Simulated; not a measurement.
Run report: HgTe, single-point calculation

System: HgTe (Cmcm, 4 atoms in the cell).
Method: DFT r2SCAN, scalar-relativistic, plane waves, PAW, no spin polarisation.

The structure derives from a Materials Project entry. Figures and captions count atoms from 1; the log counts them from 0 in places.

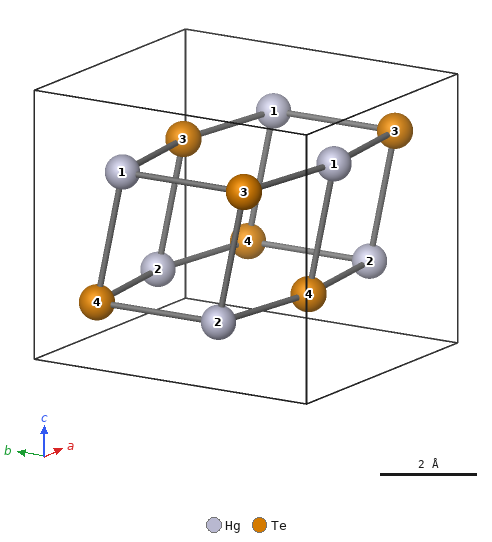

Fig. 1: The input geometry (ball-and-stick view of the cell 2 times as large as that of the calculation, set on its symmetry axes, seen at an oblique angle; atoms are numbered from 1 in the order of the input). An atom can appear more than once, as a periodic image.

Input
```yaml
crystal:
  lattice:
    - [2.9534868992, -3.3921421862, 0.0]
    - [2.9534868992, 3.3921421862, 0.0]
    - [0.0, 0.0, 5.8546930591]
  atoms:
    - { symbol: Hg, position: [0.3235324148, 0.6764675852, 0.75] }
    - { symbol: Hg, position: [0.6764675852, 0.3235324148, 0.25] }
    - { symbol: Te, position: [0.770043602, 0.229956398, 0.75] }
    - { symbol: Te, position: [0.229956398, 0.770043602, 0.25] }
basis:
  ecutwfc: 500
kpoints:
  mp_grid: { grid: [8, 8, 6] }
hamiltonian:
  xc: r2scan
scf:
  occupations: { method: gaussian, width: 0.15 }
output:
  forces: true
  stress: true
  eigenvalues: true
  write_density: true
  write_potential: true
  elf: true
  volumetric_format: npy
```

Machine: 2 threads of Arm Neoverse V2, 24 GiB of memory available, shared host.

Command:
```bash
dft run input.yaml --threads 2 --pin off --max-ram 5120MiB --backend cpu --events-out ev --progress --plain --runs-dir out
```

The program's output
```
Engine: dft, aarch64-unknown-linux-gnu
Pseudopotentials: kind: paw
Pseudopotential: Hg, paw, valence charge 20, recommended cutoff 500 eV (meta_gga), Hg.paw
Pseudopotential: Te, paw, valence charge 16, recommended cutoff 500 eV (meta_gga), Te.paw
Functional definition: r2SCAN
  parameter k0 = 0.174
  parameter k1 = 0.065
  parameter a1 = 4.9479
  exchange = r2scan_x(k0 = k0, k1 = k1, a1 = a1)
  correlation = r2scan_c
Crystal: 4 atoms, lattice volume = 117.312 Å³
Basis set: ecut = 500 eV, 2967 PW (Γ), exchange–correlation on 144×144×180 points (64 copies of the dense FFT grid, shifted against one another)
Bands: 44, of which v1, the nominal top of the filled ones, is band 36 counted from 1 (35 counted from 0)
Symmetry: 8 space group operations
Space group: Cmcm (ITA 63), of the structure as read, at distance tolerance 4.9e-5 Å
k-points: 84 of 384
Non-local potential: Hg, projectors of the file, l = 0: 3, l = 1: 2, l = 2: 2, l = 3: 1
Non-local potential: Te, projectors of the file, l = 0: 2, l = 1: 2, l = 2: 2, l = 3: 2
PAW form: soft (Blöchl's): semilocal exchange-correlation on the pseudo side does not see the compensation charge
PAW frozen core: Hg, regenerated for the run's functional (the file was generated under x = pbe(κ = 0.804, μ = 0.2195149727645171), c = pbe(β = 0.06672455060314922))
PAW frozen core: Te, regenerated for the run's functional (the file was generated under x = pbe(κ = 0.804, μ = 0.2195149727645171), c = pbe(β = 0.06672455060314922))
PAW one-centre angular grid: Hg, 590 points (default); XC on 160 Gauss nodes
PAW one-centre angular grid: Te, 590 points (default); XC on 160 Gauss nodes
Initial density: superposition of atomic densities (neutral atoms: chi_scale 0, normalization atom), corrected by the library's trained network
Initial wavefunctions: pseudopotential atomic-orbital guess
Functional: x = r2scan, c = r2scan; τ floored in thin density (d = 2e-4 eV/Å³)
SCF iter   1: F=—  HF=-41645.447750 eV  |F-HF|=—  |Δ(HF+E_count)|=         —  Δρ=6.51e-3  dr2=3.32e-2  dr2_τ=2.34e-2  ethr=1.77e-3  ⟨swp⟩=7.6  Hψ=14755  notcnv=0  defer=33
preconditioner: auto → LDOS  [metal: Δε(μ)=0.046 eV  Ē_g=11.068 eV  σ=0.150 eV  W_gap=0.17  n_scr=28 (ndim 8)  ℏωp=20.6 eV  f_vac=0.033  D(μ)=1.53/eV (n_scr^D=6)  β→1.0]
SCF iter   2: F=—  HF=-41645.459650 eV  |F-HF|=—  |Δ(HF+E_count)|=   1.19e-2  Δρ=4.09e-3  dr2=1.82e-2  dr2_τ=3.16e-3  ethr=4.60e-5  ⟨swp⟩=2.0  Hψ=7474  notcnv=0  defer=50
SCF iter   3: F=—  HF=-41645.453606 eV  |F-HF|=—  |Δ(HF+E_count)|=   6.04e-3  Δρ=5.89e-4  dr2=2.40e-4  dr2_τ=4.27e-5  ethr=2.53e-5  ⟨swp⟩=2.0  Hψ=6331  notcnv=0  defer=50
SCF iter   4: F=—  HF=-41645.453664 eV  |F-HF|=—  |Δ(HF+E_count)|=   5.78e-5  Δρ=8.71e-5  dr2=6.94e-6  dr2_τ=1.01e-6  ethr=3.33e-7  ⟨swp⟩=2.0  Hψ=6337  notcnv=0  defer=50
SCF iter   5: F=—  HF=-41645.453674 eV  |F-HF|=—  |Δ(HF+E_count)|=   1.03e-5  Δρ=2.51e-5  dr2=9.03e-7  dr2_τ=3.00e-8  ethr=9.64e-9  ⟨swp⟩=2.0  Hψ=5879  notcnv=0  defer=50
SCF iter   6: F=-41645.453674 eV  HF=-41645.453674 eV  |F-HF|=1.53e-8  |Δ(HF+E_count)|=   6.71e-8  Δρ=6.10e-6  dr2=5.22e-8  dr2_τ=3.86e-9  ethr=1.39e-10  ⟨swp⟩=13.0  Hψ=29560  notcnv=0
SCF 1 converged in 6 iterations: F = -41645.453674 eV  dr2 = 5.22e-8
  greatest PAW one-centre occupation: 1.001 electrons in one spin orbital (limit 2), on the Hg atom at site 1 (counted from 0), in its partial waves of l = 0
SCF converged after 6 iterations
Free energy (F): -41645.453674 eV
Harris-Foulkes:  -41645.453674 eV  (|F-HF|=1.53e-8)
Internal energy: -41645.436814 eV  (E = F + TS)
E sigma→0 (E₀):  -41645.445244 eV
Entropy (-TS):   -0.016860 eV (-4.215 meV/atom)
Fermi energy:    10.402389 eV
--- Per-component energies (eV) ---
  E_band       = -1463.702442
  E_kinetic    = 1566.381030
  E_local      = -8298.392007  (includes V_loc(G=0)·N_el)
  E_nonlocal   = -471.663824
  E_hartree    = 4095.602957
  E_xc         = -645.429858
  E_vxc        = -801.020865  (∫ρ·V_xc dr)
  E_paw        = -29315.984050  (= ΣΔE_a)
  E_vpaw       = -1703.763797  (= ΣTr[D̂ρ^β])
  E_aug_tail   = 0.000681  (compensation charges beyond the density's cutoff)
  E_vtau       = 53.562155  (kinetic-family band-sum trace: ∫τ·v_τ [+ j·A + Jᵃ·Aᵃ] dr)
  E_ewald      = -8576.223599
  E_core_change = 0.271856  (= ΣΔE_core)
  E_smearing   = -0.016860  (= −TS)
  E_closure    = 0.000000  (closes the sum)
  Σ components = -41645.453674   (vs F -41645.453674, Δ=0.00e0)
--- Forces (eV/Å), atoms counted from 1 ---
  atom   1  Hg     0.00000000     0.01241045     0.00000000
  atom   2  Hg     0.00000000    -0.01241045     0.00000000
  atom   3  Te     0.00000000    -0.01614567     0.00000000
  atom   4  Te     0.00000000     0.01614567     0.00000000
  max |Σ_I F_I| component: 0.00e0 eV/Å
--- Stress (GPa, compression-positive) ---
       -0.268562       0.000000       0.000000
        0.000000      -0.045083       0.000000
        0.000000       0.000000       0.248928
  P = ⅓ Tr σ = -0.0216 GPa (-0.216 kbar)
--- Band table (eV; the first three rows and the last of 84) ---
  k-point 0: bands = ["-106.6682", "-106.6682", "-54.5323", "-54.5322", "-54.5205", "-54.5193", "-54.4807", "-54.4800", "-27.0873", "-27.0864", "-27.0817", "-27.0779", "-27.0174", "-27.0168", "-27.0103", "-27.0092", "-26.9957", "-26.9945", "-1.9736", "-0.8522", "3.2232", "3.3493", "3.3525", "3.3613", "3.3814", "3.3956", "3.5138", "3.5849", "3.6258", "4.3655", "6.2196", "7.6656", "7.7312", "8.1386", "9.3881", "9.7450", "10.1519", "10.1799", "14.9943", "16.6541", "17.4404", "17.7935", "17.9804", "18.3138"]
  k-point 1: bands = ["-106.6683", "-106.6682", "-54.5323", "-54.5322", "-54.5204", "-54.5194", "-54.4806", "-54.4801", "-27.0871", "-27.0864", "-27.0815", "-27.0782", "-27.0174", "-27.0168", "-27.0102", "-27.0093", "-26.9956", "-26.9946", "-1.8812", "-0.8889", "3.1707", "3.2987", "3.3072", "3.3507", "3.4345", "3.4504", "3.4718", "3.5954", "3.6432", "3.9381", "6.3227", "7.7741", "8.0669", "8.4851", "8.8301", "9.2635", "10.0538", "11.4909", "15.1089", "16.6742", "16.7569", "17.5963", "18.0467", "18.2215"]
  k-point 2: bands = ["-106.6682", "-106.6682", "-54.5323", "-54.5322", "-54.5202", "-54.5196", "-54.4805", "-54.4802", "-27.0868", "-27.0864", "-27.0808", "-27.0789", "-27.0173", "-27.0169", "-27.0100", "-27.0095", "-26.9953", "-26.9948", "-1.6302", "-1.0311", "3.0654", "3.2496", "3.2685", "3.2969", "3.3841", "3.4048", "3.5185", "3.5185", "3.5985", "3.6355", "6.5228", "7.4366", "8.0740", "8.8396", "8.9313", "9.7007", "10.1651", "12.7219", "15.4444", "16.2230", "16.2598", "16.7068", "16.8734", "18.3624"]
  k-point 83: bands = ["-106.6682", "-106.6682", "-54.5323", "-54.5323", "-54.5199", "-54.5199", "-54.4805", "-54.4805", "-27.0864", "-27.0864", "-27.0799", "-27.0799", "-27.0158", "-27.0158", "-27.0100", "-27.0100", "-26.9951", "-26.9951", "-0.8590", "-0.8590", "3.0289", "3.0289", "3.3760", "3.3760", "3.4743", "3.4743", "3.6246", "3.6246", "4.0748", "4.0748", "5.8317", "5.8317", "7.2604", "7.2604", "7.3600", "7.3600", "12.7498", "12.7498", "16.1646", "16.1646", "17.5623", "17.5623", "18.1264", "18.1264"]
```

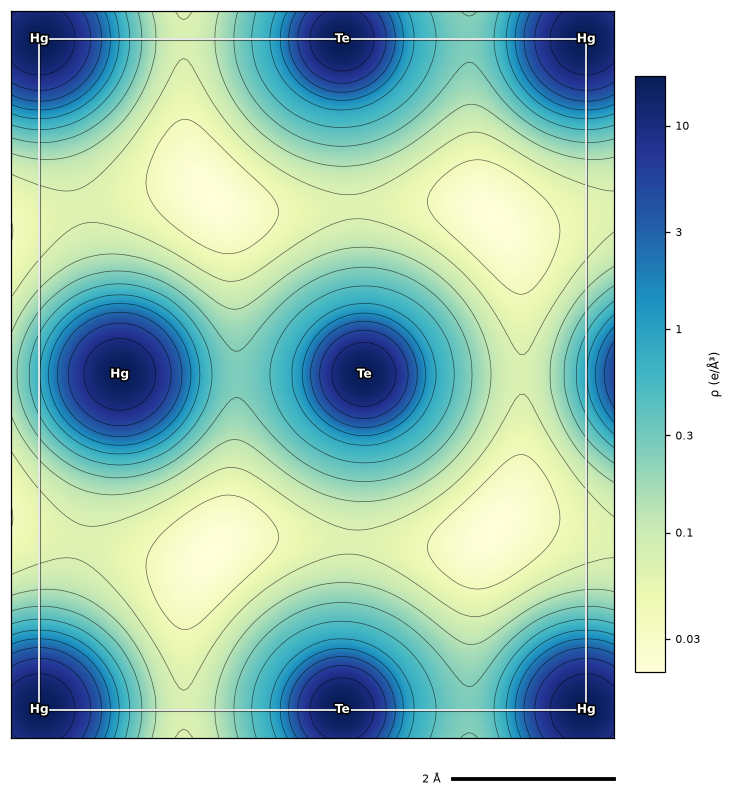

Fig. 2: Valence charge density (pseudo) on the (101) plane of the conventional cell. Hg–Te (3.03 Å): ρ at the midpoint is about 0.27 e/Å³. Away from the nuclei the density in this plane falls to 0.02 e/Å³ at its lowest. Core electrons are frozen (PAW), so the fields are smoothed inside the atomic spheres.

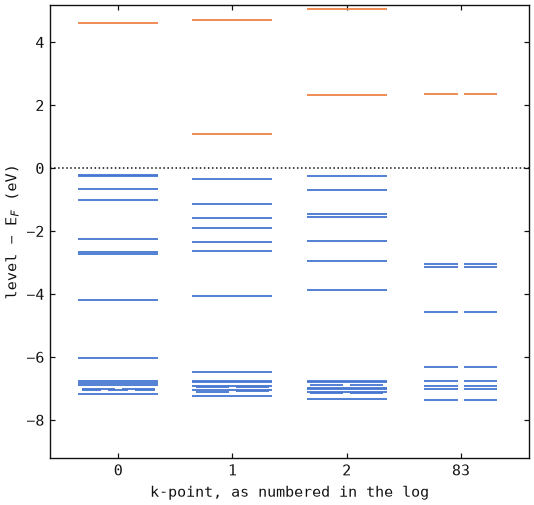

Fig. 3: Kohn–Sham levels near the Fermi level (dotted) at the few k-points that the log prints; levels within 0.02 eV of each other stand side by side. The system is metallic on the full mesh.

Key numbers

```csv
quantity,value
outcome,converged
space group (tolerance 0.01 Å),Cmcm (63)
electrons treated,72
free energy,−41645.4537 eV
Fermi energy,10.402 eV
gap on the k-point mesh,none (metallic)
pressure,−0.02 GPa
largest force (length of the vector),0.016 eV/Å
wall time,35 s (CPU time 70 s)
peak memory,0.84 GiB
```

Notes

Spin–orbit coupling is left out, which matters for Hg.
